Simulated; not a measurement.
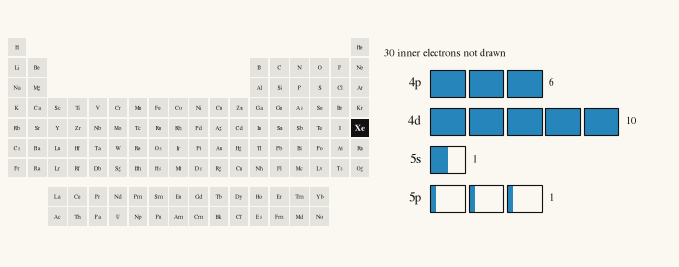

**Figure 1.** Left, the place of xenon in the periodic table; right, the outer shells as the input fills them: a box for each of the 2l + 1 orbitals, shaded by the share of the shell that is filled, with the electron count at the right.

Atomic calculation, with input and output: Xe⁶⁺

- system: Xe⁶⁺ (Z = 54, 48 electrons) in the configuration [Kr] 4d10 5s1 5p1 (high spin).
- method: non-relativistic Kohn-Sham, PBE, spin-polarised, spherical densities, point nucleus (the in-house radial solver)

**The input**
```
Z 54
configuration [Kr] 4d10 5s1 5p1
relativity non-relativistic
functional pbe,pbe
spin polarised
nucleus point
```

Energies in input and log are in hartree, lengths in bohr.

**Log**
```
1s      1   1.0000       -1212.83791416
2s      1   1.0000        -186.33432902
2p      1   3.0000        -175.51725956
3s      1   1.0000         -40.29684192
3p      1   3.0000         -35.72135044
3d      1   5.0000         -27.21322464
4s      1   1.0000          -9.49380033
4p      1   3.0000          -7.86525759
4d      1   5.0000          -5.06127928
5s      1   1.0000          -3.12183288
5p      1   1.0000          -2.64760509
1s      2   1.0000       -1212.83290446
2s      2   1.0000        -186.33171869
2p      2   3.0000        -175.51362126
3s      2   1.0000         -40.29231395
3p      2   3.0000         -35.71648983
3d      2   5.0000         -27.20877184
4s      2   1.0000          -9.48141552
4p      2   3.0000          -7.85118589
4d      2   5.0000          -5.04040686
5s      2   0.0000          -3.02356290
5p      2   0.0000          -2.54537827
Etot -7225.521715892733
Ekin 7223.10823026267
Encl -17009.292837339413
Eh 2739.4640908163183
Exc -178.80119963230885
err 5.4524295270556115e-09
it 14
```

**Orbitals**

| orbital | occupation | energy (eV) | ⟨r⟩ (bohr) | outer maximum (bohr) |
| --- | --- | --- | --- | --- |
| 1s up | 1 | −33003.0 | 0.02814 | 0.0186 |
| 1s down | 1 | −33002.9 | 0.02814 | 0.0186 |
| 2s up | 1 | −5070.4 | 0.1210 | 0.103 |
| 2s down | 1 | −5070.3 | 0.1210 | 0.103 |
| 2p up | 3 | −4776.1 | 0.1030 | 0.0804 |
| 2p down | 3 | −4776.0 | 0.1030 | 0.0804 |
| 3s up | 1 | −1096.5 | 0.3203 | 0.292 |
| 3s down | 1 | −1096.4 | 0.3203 | 0.292 |
| 3p up | 3 | −972.027 | 0.3106 | 0.279 |
| 3p down | 3 | −971.895 | 0.3106 | 0.279 |
| 3d up | 5 | −740.510 | 0.2811 | 0.227 |
| 3d down | 5 | −740.388 | 0.2811 | 0.227 |
| 4s up | 1 | −258.339 | 0.7447 | 0.688 |
| 4s down | 1 | −258.002 | 0.7440 | 0.688 |
| 4p up | 3 | −214.025 | 0.7745 | 0.704 |
| 4p down | 3 | −213.642 | 0.7732 | 0.704 |
| 4d up | 5 | −137.724 | 0.8590 | 0.743 |
| 4d down | 5 | −137.156 | 0.8546 | 0.743 |
| 5s up | 1 | −84.949 | 1.688 | 1.58 |
| 5s down | 0 | −82.275 | 1.680 | 1.57 |
| 5p up | 1 | −72.045 | 1.833 | 1.71 |
| 5p down | 0 | −69.263 | 1.824 | 1.70 |

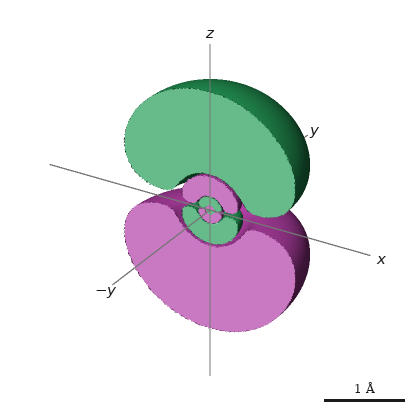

**Figure 2.** The 5p(z) orbital of up spin. The surface of constant |ψ| that holds about 95 % of the electron is drawn, green where ψ is positive and pink where it is negative, with the half in front of the xz plane cut away and the cut face painted. The radial function comes from the spherical calculation and is multiplied by a real spherical harmonic; the overall sign is chosen so that the largest lobe of P(r) is positive. It has the nodal plane xy and 3 radial nodes, at r = 0.120, 0.358 and 0.922 bohr. The outermost maximum of P² lies at 1.71 bohr, ⟨r⟩ = 1.83 bohr, 90 % of the charge lies within 2.60 bohr, and the eigenvalue is −72.0 eV, with 1 electron in the shell for this spin.

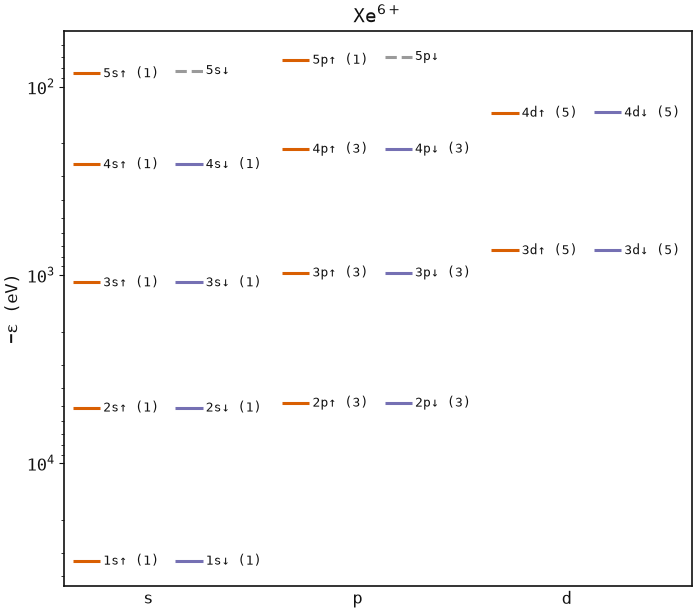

**Figure 3.** The occupied levels and a few empty ones, on a logarithmic scale of binding energy, are drawn by angular momentum (occupations in brackets, up spins at the left of each column and down spins at the right, empty levels dashed). The highest occupied level is 5p up at −72.0 eV. The highest 6 occupied levels, from the top down, are 5p up (−72.0 eV), 5s up (−84.9 eV), 4d down (−137.2 eV), 4d up (−137.7 eV), 4p down (−213.6 eV), 4p up (−214.0 eV). The lowest empty level drawn is 5s down at −82.3 eV. The largest exchange splitting (down less up) among the shells drawn in both spins is that of 5p, 2.78 eV. The order isn't aufbau: the empty 5s down level lies under the highest occupied one.

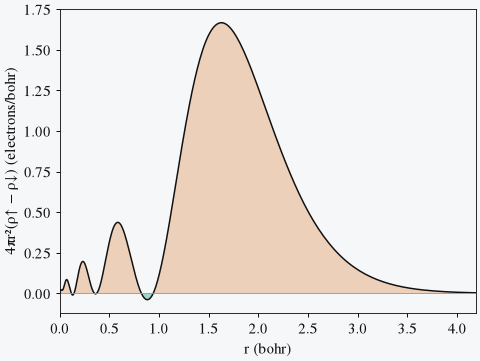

**Figure 4.** The radial spin density. The curve integrates to 2 unpaired electrons, held by 5s (+1) and 5p (+1). Its largest value, 1.67 electrons/bohr, lies near r = 1.6 bohr. Regions of the opposite sign hold 0.0033 electrons in all, from the polarisation of filled shells. At the nucleus the spin density is 44.2 bohr⁻³.

**Summary**

| quantity | value |
| --- | --- |
| outcome | converged |
| total energy | −7225.5217 hartree |
| kinetic energy | 7223.1082 hartree |
| electron–nucleus energy | −17009.2928 hartree |
| Hartree energy | 2739.4641 hartree |
| exchange–correlation energy | −178.801200 hartree |
| radius at density 0.001 e/bohr³ | 3.08 bohr |
| SCF iterations | 14 |
| hardware | 1 CPU thread, shared host |

**Remarks**

Relativity is left out, which matters for an atom this heavy.

Cost: the run behind this took 0.15 s of wall time on one thread (processor not recorded).
